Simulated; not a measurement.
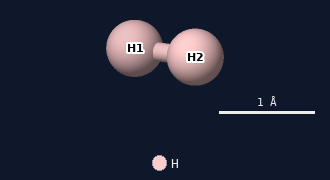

**Figure 1.** The starting structure (ball-and-stick view, seen at a tilt; atoms are numbered from 1 in the order of the input). Bond lengths as drawn: H–H 0.75 Å.

# Run report: H2, geometry relaxation

H2, computed with RKS PBE0-D4/def2-TZVP.

Figures and captions count atoms from 1; the log counts them from 0 in places.

**Input file**
```yaml
crystal:
  periodic: [false, false, false]
  atoms:
    - {symbol: H, position_ang: [1.622956, -1.258042, 1.466096]}
    - {symbol: H, position_ang: [1.302784, -0.772487, 1.934199]}
basis:
  gaussian: {orbitals: def2-TZVP}
hamiltonian: {xc: pbe0, dispersion: d4}
relax: {f_tol: 0.005, max_steps: 200}
```

Machine: 8 threads of Intel Xeon, 54 GiB of memory available, shared host.

Launched with:
```bash
dft run in.yaml --threads 8 --pin off --events-out ev --progress --plain --max-ram 19148MiB
```

**The program's output**
```
Functional definition: PBE0
  name "PBE0"
  cite "Adamo & Barone, J. Chem. Phys. 110, 6158 (1999) doi:10.1063/1.478522"
  cite "Perdew, Burke & Ernzerhof, Phys. Rev. Lett. 77, 3865 (1996) doi:10.1103/PhysRevLett.77.3865"
  parent pbe
  parameter a = 0.25
  parameter kappa = 0.804
  parameter beta = 0.06672455060314922
  exchange = (1 - a)*pbe_x(kappa = kappa, mu = beta*pi^2/3) + a*exact_x
  correlation = pbe_c(beta = beta)
88 factors; their error is unknown
mean field evaluation 1: about -31.7044 eV, gradient 5.1e0 eV
mean field evaluation 2: about -31.7888 eV, gradient 7.4e-1 eV
mean field evaluation 4: about -31.7886 eV, gradient 6.0e-2 eV
mean field evaluation 8: about -31.7886 eV, gradient 1.7e-5 eV
mean field -31.78864859 eV, -1.1682112885 hartree, gradient 1.7e-5 eV, S^2 0.000000; 0 other end points of the search recorded, 0 dependent functions left out
the calculation of the forces begins
reference -31.78866446 eV, -1.1682118716 hartree; 1, 1 occupied and 11, 11 virtual orbitals, 88 factors
relax step   1: F+E_penalty+E_count = -31.79025529 eV  Δ(F+E_penalty+E_count) = +0.000e0 eV  max|allowed force component| = 1.106e-2 eV/Å  Δτ_max = 0.0000 Å  (15 SCF iters, accepted)
these checks for a lower state are left out or cut short: starts, cluster_reference, orbital_swaps, neighbouring_geometries, increment
88 factors; their error is unknown
mean field -31.78865275 eV, -1.1682114415 hartree, gradient 1.9e-5 eV, S^2 0.000000; 0 other end points of the search recorded, 0 dependent functions left out
the calculation of the forces begins
reference -31.78866862 eV, -1.1682120245 hartree; 1, 1 occupied and 11, 11 virtual orbitals, 88 factors
relax step   2: F+E_penalty+E_count = -31.79025930 eV  Δ(F+E_penalty+E_count) = -4.009e-6 eV  max|allowed force component| = 2.843e-4 eV/Å  Δτ_max = 0.0002 Å  (11 SCF iters, accepted)
88 factors; their error is unknown
mean field evaluation 16: about -31.7887 eV, gradient 1.9e-5 eV
mean field -31.78865275 eV, -1.1682114415 hartree, gradient 1.9e-5 eV, S^2 0.000000; 1 other end points of the search recorded, 0 dependent functions left out
the calculation of the forces begins
reference -31.78866862 eV, -1.1682120245 hartree; 1, 1 occupied and 11, 11 virtual orbitals, 88 factors
Total energy: -31.79027516 eV, -1.1682710638 hartree
Atom 0 at     1.622857    -1.257893     1.466240 Å, force    -0.000187     0.000284     0.000274 eV/Å
Atom 1 at     1.302883    -0.772636     1.934055 Å, force     0.000187    -0.000284    -0.000274 eV/Å
Dipole moment:    -0.000000     0.000000     0.000000 e Å
```

**Trajectory as extended XYZ (Å, eV, eV/Å), 2 frames, from step=1 to step=2**
```
2
Properties=species:S:1:pos:R:3:forces:R:3 step=1 energy=-31.79025
H     1.6230   -1.2580    1.4661   -0.0073   0.0111   0.0107
H     1.3028   -0.7725    1.9342    0.0073  -0.0111  -0.0107
2
Properties=species:S:1:pos:R:3:forces:R:3 step=2 energy=-31.79026
H     1.6229   -1.2579    1.4662   -0.0002   0.0003   0.0003
H     1.3029   -0.7726    1.9341    0.0002  -0.0003  -0.0003
```

**Summary**

| quantity | value |
| --- | --- |
| outcome | converged |
| total energy | −31.7903 eV |
| mean-field energy | −31.7887 eV |
| dispersion energy | −0.0016 eV |
| SCF solution under orbital rotations | stable |
| largest force (length of the vector) at the end | under 0.001 eV/Å |
| dipole moment | 0.00 D |
| peak memory | 0.46 GiB |

Cost: the PBE0-D4/def2-TZVP relaxation behind this (2 atoms in its input) took 0.15 s (wall time) on 8 threads of Intel Xeon Platinum 8488C. The machine was shared, so the time is rough. The program was a development build.
